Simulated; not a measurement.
**The hydrogen on a lattice site H_F in KF (Fm-3m) at charge 0**

How does the lattice of KF (Fm-3m) respond to H_F at charge 0, and which states lie at the filling edge? The model is a cell of 54 host atoms with 1 F taken out and 1 H put in.

Calculated with an electronic-structure code; plane-wave PAW DFT, PBEsol and HSE06; relaxation and single points of a defect supercell.

## 1. The structure

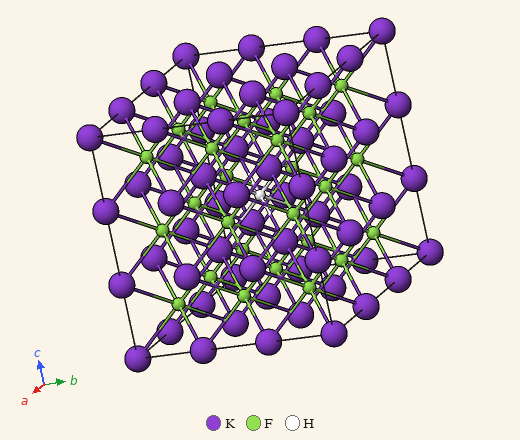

The cell as given, slightly off an axis (potassium purple, fluorine green, hydrogen white). Bonds to atoms that aren't drawn are left out. Some periodic images of atoms are drawn too.

The cell holds 54 atoms: 27 K, 26 F and 1 H. Its edges and angles: a = 11.262 Å, b = 11.262 Å, c = 11.262 Å, α = 60.0°, β = 60.0°, γ = 60.0°. It derives from KF (space group Fm-3m). Nearest the centre at fractional (0.500, 0.500, 0.500): H28 at 0.00 Å, K29 at 2.65 Å, K35 at 2.65 Å, K51 at 2.65 Å, K47 at 2.65 Å, K45 at 2.65 Å, K33 at 2.65 Å, F12 at 3.75 Å.

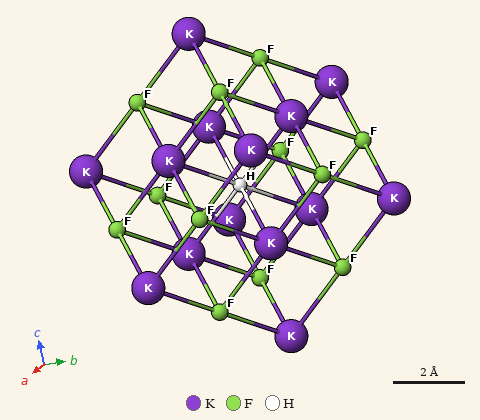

The atoms within 5 Å of the centre.

As a file:

```xyz
54
Lattice="0.0000 7.9632 7.9632 7.9632 0.0000 7.9632 7.9632 7.9632 0.0000" Properties=species:S:1:pos:R:3 pbc="T T T"
K     0.0000    0.0000    0.0000
F     2.6544    2.6544    2.6544
K     2.6544    2.6544    0.0000
F     5.3088    5.3088    2.6544
K     5.3088    5.3088    0.0000
F     7.9632    7.9632    2.6544
K     2.6544    0.0000    2.6544
F     5.3088    2.6544    5.3088
K     5.3088    2.6544    2.6544
F     7.9632    5.3088    5.3088
K     7.9632    5.3088    2.6544
F    10.6177    7.9632    5.3088
K     5.3088    0.0000    5.3088
F     7.9632    2.6544    7.9632
K     7.9632    2.6544    5.3088
F    10.6177    5.3088    7.9632
K    10.6177    5.3088    5.3088
F    13.2721    7.9632    7.9632
K     0.0000    2.6544    2.6544
F     2.6544    5.3088    5.3088
K     2.6544    5.3088    2.6544
F     5.3088    7.9632    5.3088
K     5.3088    7.9632    2.6544
F     7.9632   10.6177    5.3088
K     2.6544    2.6544    5.3088
F     5.3088    5.3088    7.9632
K     5.3088    5.3088    5.3088
H     7.9632    7.9632    7.9632
K     7.9632    7.9632    5.3088
F    10.6177   10.6177    7.9632
K     5.3088    2.6544    7.9632
F     7.9632    5.3088   10.6177
K     7.9632    5.3088    7.9632
F    10.6177    7.9632   10.6177
K    10.6177    7.9632    7.9632
F    13.2721   10.6177   10.6177
K     0.0000    5.3088    5.3088
F     2.6544    7.9632    7.9632
K     2.6544    7.9632    5.3088
F     5.3088   10.6177    7.9632
K     5.3088   10.6177    5.3088
F     7.9632   13.2721    7.9632
K     2.6544    5.3088    7.9632
F     5.3088    7.9632   10.6177
K     5.3088    7.9632    7.9632
F     7.9632   10.6177   10.6177
K     7.9632   10.6177    7.9632
F    10.6177   13.2721   10.6177
K     5.3088    5.3088   10.6177
F     7.9632    7.9632   13.2721
K     7.9632    7.9632   10.6177
F    10.6177   10.6177   13.2721
K    10.6177   10.6177   10.6177
F    13.2721   13.2721   13.2721
```

The host's dielectric constants go in as inputs: 2.02 for the electrons alone, 6.21 with the ions, from a response run on this crystal (DFPT, PBEsol) at that run's own cell.

The cell's shortest repeat is 11.3 Å.

## 2. Relaxing the atoms, PBEsol

Each atom starts 0.05 Å or so off its site in a random direction: a symmetric start keeps its symmetry, and would miss off-centre moves and Jahn–Teller distortions. Forces are taken at one point at (¼, ¼, ¼).

q0.relax/input.yaml

```yaml
crystal:
  lattice:
    - [0.0, 2.6544134, 2.6544134]
    - [2.6544134, 0.0, 2.6544134]
    - [2.6544134, 2.6544134, 0.0]
  atoms:
    - { symbol: K, position: [0.0, 0.0, 0.0] }
    - { symbol: F, position: [0.5, 0.5, 0.5] }
  supercell: [3, 3, 3]
  defects: [{ substitution: { at: 27, symbol: H } }]
basis:
  ecutwfc: 420
  xc_grid: 2
hamiltonian:
  xc: pbesol
  pseudopotentials: { kind: paw, paw: { folder: soft_1 }, xc_functional: pbe }
kpoints:
  mp_grid: { grid: [1, 1, 1], shift: [0.25, 0.25, 0.25] }
scf:
  occupations: { method: fixed }
  max_iter: 80
output:
  forces: true
  charged_corrections:
    epsilon: 2.02
    static_epsilon: 6.21
    defect_position: [0.5, 0.5, 0.5]
relax:
  f_tol: 0.02
  max_steps: 60
  random_displacement: { amplitude: 0.05, seed: 1191 }
checkpoint:
  write: "../q0.relax.run"
  compress: false
  write_wavefunctions: true
  write_every: 100000
```

The run is started by

```
$ dft run input.yaml --threads 8 --pin off --max-ram 18841MiB --backend cpu --events-out ev --progress --plain --runs-dir out
```

Numbers of over 12 decimals in the logs are rounded to 6 here.

What it wrote:

```text
[... repeated set-up lines and file paths are left out, and long positions are rounded to six places ...]
Engine: dft, aarch64-unknown-linux-gnu
Pseudopotentials: kind: paw
Pseudopotential: K, paw, valence charge 9, recommended cutoff 420 eV (normal), soft_1/K.paw
Pseudopotential: F, paw, valence charge 7, recommended cutoff 420 eV (normal), soft_1/F.paw
Pseudopotential: H, paw, valence charge 1, recommended cutoff 420 eV (normal), soft_1/H.paw
Functional definition: PBEsol
  exchange = pbesol_x
  correlation = pbesol_c
Crystal: 54 atoms, lattice volume = 1009.949 Å³
Basis set: ecut = 420 eV, 19795 PW (Γ), exchange–correlation on 160×160×160 points (8 copies of the dense FFT grid, shifted against one another)
Bands: 267, of which v1, the nominal top of the filled ones, is band 213 counted from 1 (212 counted from 0)
Symmetry: 1 space group operations
k-points: 1
Non-local potential: K, projectors of the file, l = 0: 3, l = 1: 2, l = 2: 2
Non-local potential: F, projectors of the file, l = 0: 2, l = 1: 2, l = 2: 1
Non-local potential: H, projectors of the file, l = 0: 2, l = 1: 1
PAW form: soft (Blöchl's): semilocal exchange-correlation on the pseudo side does not see the compensation charge
PAW frozen core: K, regenerated for the run's functional, and the local potential with it (the file was generated under x = pbe(κ = 0.804, μ = 0.219515), c = pbe(β = 0.066725))
PAW frozen core: F, regenerated for the run's functional, and the local potential with it (the file was generated under x = pbe(κ = 0.804, μ = 0.219515), c = pbe(β = 0.066725))
PAW one-centre angular grid: K, 110 points (default); XC on 64 Gauss nodes
PAW one-centre angular grid: F, 110 points (default); XC on 64 Gauss nodes
PAW one-centre angular grid: H, 110 points (default); XC on 64 Gauss nodes
Initial density: superposition of atomic densities (chi_scale 0.1, normalization cell, long waves kept (reshape's long-wave potential 0.45 eV rms))
Initial wavefunctions: pseudopotential atomic-orbital guess
Functional: x = pbesol(κ = 0.804, μ = 0.123457), c = pbesol(β = 0.046)
SCF iter   1: F=—  HF=-61927.032979 eV  |F-HF|=—  |Δ(HF+E_count)|=         —  Δρ=2.21e-1  dr2=4.44e2  ethr=3.10e-3  ⟨swp⟩=5.0  Hψ=768  notcnv=0  defer=51
preconditioner: auto → Resta (q_TF=auto, 2.363 Å⁻¹)  ε∞=3.3  [insulator: Δε(μ)=1.460 eV  Ē_g=15.009 eV  n_scr=228 (ndim 8)  ℏωp=22.5 eV  f_vac=0.000  ε∞_Penn≈3.3]
SCF iter   2: F=—  HF=-61846.896330 eV  |F-HF|=—  |Δ(HF+E_count)|=    8.01e1  Δρ=1.14e-1  dr2=7.13e1  ethr=3.10e-3  ⟨swp⟩=4.0  Hψ=587  notcnv=0  defer=50
SCF iter   3: F=—  HF=-61829.393223 eV  |F-HF|=—  |Δ(HF+E_count)|=    1.75e1  Δρ=2.67e-2  dr2=6.50e0  ethr=3.10e-3  ⟨swp⟩=2.0  Hψ=474  notcnv=0  defer=50
SCF iter   4: F=—  HF=-61828.742863 eV  |F-HF|=—  |Δ(HF+E_count)|=   6.50e-1  Δρ=9.57e-3  dr2=9.61e-1  ethr=1.53e-3  ⟨swp⟩=2.0  Hψ=474  notcnv=0  defer=50
SCF iter   5: F=—  HF=-61828.704484 eV  |F-HF|=—  |Δ(HF+E_count)|=   3.84e-2  Δρ=1.65e-3  dr2=2.68e-2  ethr=2.26e-4  ⟨swp⟩=4.0  Hψ=369  notcnv=0  defer=52
SCF iter   6: F=—  HF=-61828.724501 eV  |F-HF|=—  |Δ(HF+E_count)|=   2.00e-2  Δρ=1.29e-3  dr2=1.07e-2  ethr=6.29e-6  ⟨swp⟩=4.0  Hψ=475  notcnv=0  defer=52
SCF iter   7: F=—  HF=-61828.723705 eV  |F-HF|=—  |Δ(HF+E_count)|=   7.96e-4  Δρ=4.97e-4  dr2=1.82e-3  ethr=2.51e-6  ⟨swp⟩=2.0  Hψ=404  notcnv=0  defer=52
SCF iter   8: F=—  HF=-61828.725368 eV  |F-HF|=—  |Δ(HF+E_count)|=   1.66e-3  Δρ=1.28e-4  dr2=1.73e-4  ethr=4.28e-7  ⟨swp⟩=2.0  Hψ=403  notcnv=0  defer=52
SCF iter   9: F=—  HF=-61828.725419 eV  |F-HF|=—  |Δ(HF+E_count)|=   5.15e-5  Δρ=3.04e-5  dr2=1.08e-5  ethr=4.06e-8  ⟨swp⟩=2.0  Hψ=401  notcnv=0  defer=52
SCF iter  10: F=-61828.725419 eV  HF=-61828.725421 eV  |F-HF|=1.50e-6  |Δ(HF+E_count)|=   1.61e-6  Δρ=1.79e-5  dr2=1.94e-6  ethr=2.35e-9  ⟨swp⟩=3.0  Hψ=669  notcnv=0
SCF 1 converged in 10 iterations: F = -61828.725419 eV  dr2 = 1.94e-6
  greatest PAW one-centre occupation: 0.987 electrons in one spin orbital (limit 2), on the K atom at site 28 (counted from 0), in its partial waves of l = 0
relax step   1: F+E_penalty+E_count = -61828.72541943 eV  Δ(F+E_penalty+E_count) = +0.000e0 eV  max|allowed force component| = 2.589e-1 eV/Å  Δτ_max = 0.0000 Å  (10 SCF iters, dr2 threshold 1.00e-5 eV, accepted)
[... the SCF cycles and remarks between the steps are left out from here to the last step ...]
relax step   2: F+E_penalty+E_count = -61828.74305026 eV  Δ(F+E_penalty+E_count) = -1.763e-2 eV  max|allowed force component| = 3.471e-1 eV/Å  Δτ_max = 0.1923 Å  (8 SCF iters, dr2 threshold 4.19e-6 eV, accepted)
relax step   3: F+E_penalty+E_count = -61828.92519096 eV  Δ(F+E_penalty+E_count) = -1.821e-1 eV  max|allowed force component| = 1.397e-2 eV/Å  Δτ_max = 0.1117 Å  (6 SCF iters, dr2 threshold 7.53e-6 eV, accepted)
iter 1 solved again at ethr=9.66e-10 eV; its pass at ethr=3.10e-3 eV (dr2=4.11e-6 eV) is discarded
SCF iter   1: F=—  HF=-61828.925174 eV  |F-HF|=—  |Δ(HF+E_count)|=         —  Δρ=2.34e-5  dr2=4.11e-6  ethr=9.66e-10  ⟨swp⟩=1.0  Hψ=710  notcnv=0  defer=52
SCF iter   2: F=—  HF=-61828.925189 eV  |F-HF|=—  |Δ(HF+E_count)|=   1.51e-5  Δρ=1.24e-5  dr2=1.57e-6  ethr=9.66e-10  ⟨swp⟩=2.0  Hψ=296  notcnv=0  defer=52
SCF iter   3: F=—  HF=-61828.925192 eV  |F-HF|=—  |Δ(HF+E_count)|=   2.80e-6  Δρ=9.94e-6  dr2=7.34e-7  ethr=3.70e-10  ⟨swp⟩=2.0  Hψ=377  notcnv=0  defer=52
SCF iter   4: F=-61828.925192 eV  HF=-61828.925192 eV  |F-HF|=1.61e-8  |Δ(HF+E_count)|=   3.11e-7  Δρ=1.53e-6  dr2=1.77e-8  ethr=2.35e-11  ⟨swp⟩=2.0  Hψ=887  notcnv=0
SCF 4 converged in 4 iterations: F = -61828.925192 eV  dr2 = 1.77e-8
relax step   4: F+E_penalty+E_count = -61828.92519218 eV  Δ(F+E_penalty+E_count) = -1.222e-6 eV  max|allowed force component| = 1.373e-2 eV/Å  Δτ_max = 0.0000 Å  (4 SCF iters, accepted)
NSCF: frozen V_eff on 1 k-points
the search or the solves at the SCF's close seem to have found levels that the self-consistency loop had missed (the run counts 2). By its estimate they hold under 1e-12 electrons; where the run keeps them, the occupations were computed again with them
SCF converged after 4 iterations
Free energy (F): -61828.925192 eV
Harris-Foulkes:  -61828.925192 eV  (|F-HF|=1.61e-8)
Internal energy: -61828.925192 eV  (E = F + TS)
E sigma→0 (E₀):  -61828.925192 eV
Fermi energy:    3.772010 eV
--- Per-component energies (eV) ---
  E_band       = -3318.986684
  E_kinetic    = 12051.064757
  E_local      = -29638.694820  (includes V_loc(G=0)·N_el)
  E_nonlocal   = 2637.474010
  E_hartree    = 10673.682630
  E_xc         = -5623.179370
  E_vxc        = -7030.067612  (∫ρ·V_xc dr)
  E_paw        = -25718.743529  (= ΣΔE_a)
  E_vpaw       = -2686.146060  (= ΣTr[D̂ρ^β])
  E_aug_tail   = 0.017113  (compensation charges beyond the density's cutoff)
  E_ewald      = -26214.562395
  E_core_change = 4.016412  (= ΣΔE_core)
  E_smearing   = -0.000000  (= −TS)
  E_closure    = 0.000000  (closes the sum)
  Σ components = -61828.925192   (vs F -61828.925192, Δ=0.00e0)
--- Forces (eV/Å), atoms counted from 1 ---
  atom   1  K      0.00613803     0.00404199     0.00562597
  atom   2  F     -0.00129257    -0.00061958    -0.00636350
  [... 9 atoms left out ...]
  atom  12  F      0.00081451    -0.00360420    -0.00110031
  [... 15 atoms left out ...]
  atom  28  H      0.00918780    -0.00271639    -0.00189679
  atom  29  K     -0.00161996    -0.00426777     0.00674693
  atom  30  F      0.00343999     0.00646700     0.00456565
  [... 1 atom left out ...]
  atom  32  F      0.00026611    -0.00016252    -0.00325835
  atom  33  K     -0.00740844    -0.00535203    -0.00426736
  [... 1 atom left out ...]
  atom  35  K     -0.00962596     0.00264742     0.00535071
  [... 9 atoms left out ...]
  atom  45  K     -0.00671922     0.00415783     0.00011352
  [... 1 atom left out ...]
  atom  47  K      0.00005121    -0.00095694     0.00576011
  [... 3 atoms left out ...]
  atom  51  K      0.00787926    -0.00647470     0.00043634
  [... 3 atoms left out ...]
  max |Σ_I F_I| component: 3.16e-5 eV/Å
--- Band table (eV) ---
  k-point 0: bands = ["-24.4684", "-24.4233", "-24.4042", "-24.4028", [... 259 left out ...] "11.9350", "11.9361", "11.9757", "12.0029"]
--- Relaxed structure (4 steps of the walk, 4 accepted, 0 SCFs on fresh bases) ---
  F+E_penalty+E_count = -61828.92519218 eV   max|allowed force component| = 1.373e-2 eV/Å
  atoms:
    - { symbol: K, position: [0.000307, -0.000404, 1.3799415189472823e-5] }
    - { symbol: F, position: [0.167047, 0.166934, 0.166114] }
    [... 9 atoms left out ...]
    - { symbol: F, position: [0.166312, 0.500050, 0.833680] }
    [... 15 atoms left out ...]
    - { symbol: H, position: [0.500846, 0.499441, 0.499596] }
    - { symbol: K, position: [0.330691, 0.330453, 0.669398] }
    - { symbol: F, position: [0.500113, 0.499996, 0.833357] }
    [... 1 atom left out ...]
    - { symbol: F, position: [0.500635, 0.833812, 0.165701] }
    - { symbol: K, position: [0.331247, 0.669247, 0.330672] }
    [... 1 atom left out ...]
    - { symbol: K, position: [0.330697, 0.669501, 0.669165] }
    [... 9 atoms left out ...]
    - { symbol: K, position: [0.669416, 0.330867, 0.330414] }
    [... 1 atom left out ...]
    - { symbol: K, position: [0.669588, 0.330361, 0.669360] }
    [... 3 atoms left out ...]
    - { symbol: K, position: [0.669923, 0.668966, 0.330543] }
    [... 3 atoms left out ...]
```

Elapsed: 20 s, on 8 threads of Arm Neoverse V2, shared host; peak memory 1.8 GiB; 2.5 min of CPU time.

The steps of the relaxation:

| step | energy less that of the first step (eV) | largest force component (eV/Å) |
| --- | --- | --- |
| 1 | 0.0000 | 0.2589 |
| 2 | -0.0176 | 0.3471 |
| 3 | -0.1998 | 0.0140 |
| 4 | -0.1998 | 0.0137 |

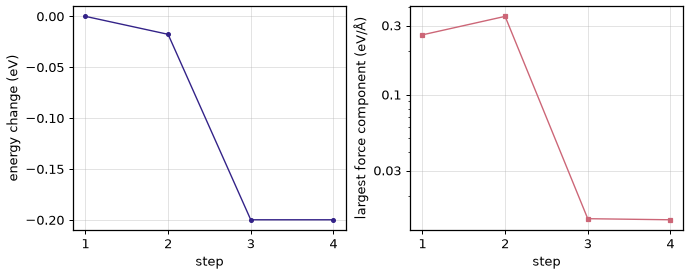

Energy and largest force along the relaxation.

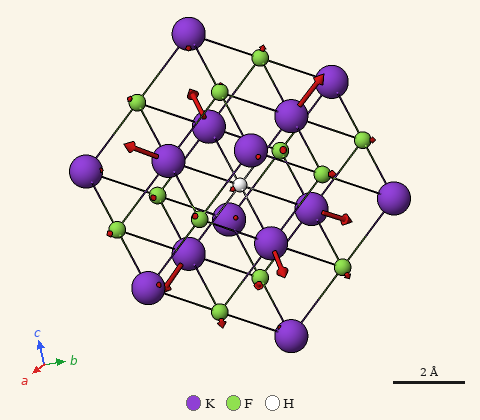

Displacements in the relaxation from the typed sites near the centre, exaggerated, the mean shift taken out; the longest in the cell stands for 0.05 Å.

The atoms that moved most (Å, from the sites as typed, ahead of the random displacement, the mean shift of all atoms taken out):

| atom | dx | dy | dz | length |
| --- | --- | --- | --- | --- |
| K29 | 0.001 | 0.000 | -0.046 | 0.046 |
| K35 | 0.045 | -0.002 | -0.001 | 0.045 |
| K47 | 0.000 | 0.044 | -0.003 | 0.044 |
| K51 | -0.002 | 0.003 | 0.042 | 0.042 |
| K45 | -0.041 | -0.002 | 0.000 | 0.041 |
| K33 | 0.002 | -0.038 | 0.002 | 0.038 |
| F42 | -0.001 | 0.016 | 0.000 | 0.016 |
| F6 | 0.002 | 0.001 | -0.014 | 0.015 |

The largest force component ends at 0.0137 eV/Å, within the tolerance of 0.02 eV/Å. The energy fell by 0.20 eV, counted from the randomly displaced start.

Neighbours of H28 at the end:

| atom | distance (Å) |
| --- | --- |
| K45 | 2.690 |
| K47 | 2.696 |
| K33 | 2.696 |
| K51 | 2.696 |
| K29 | 2.701 |
| K35 | 2.705 |
| F40 | 3.754 |
| F22 | 3.755 |
| F46 | 3.756 |
| F24 | 3.757 |
| F30 | 3.758 |
| F44 | 3.761 |
| F32 | 3.763 |
| F10 | 3.763 |
| F26 | 3.763 |
| F12 | 3.765 |

[end of part 1 of 2]

[Logs are printed without paths, hosts, clocks, repeated set-up lines and the standing remarks that a program may print on its own settings, such as how far it seeks lower states.]

[Hosts, paths, dates, database ids (printed as entryN), source tags and the programs' standing remarks are cut or masked in the printed files.]

[A defect's name tells the site on which it was built; relaxed atoms can leave that site.]

[For some hosts the program warned that the k-mesh of the response run may be too coarse for force constants and the static dielectric constant; such warnings are not shown here.]
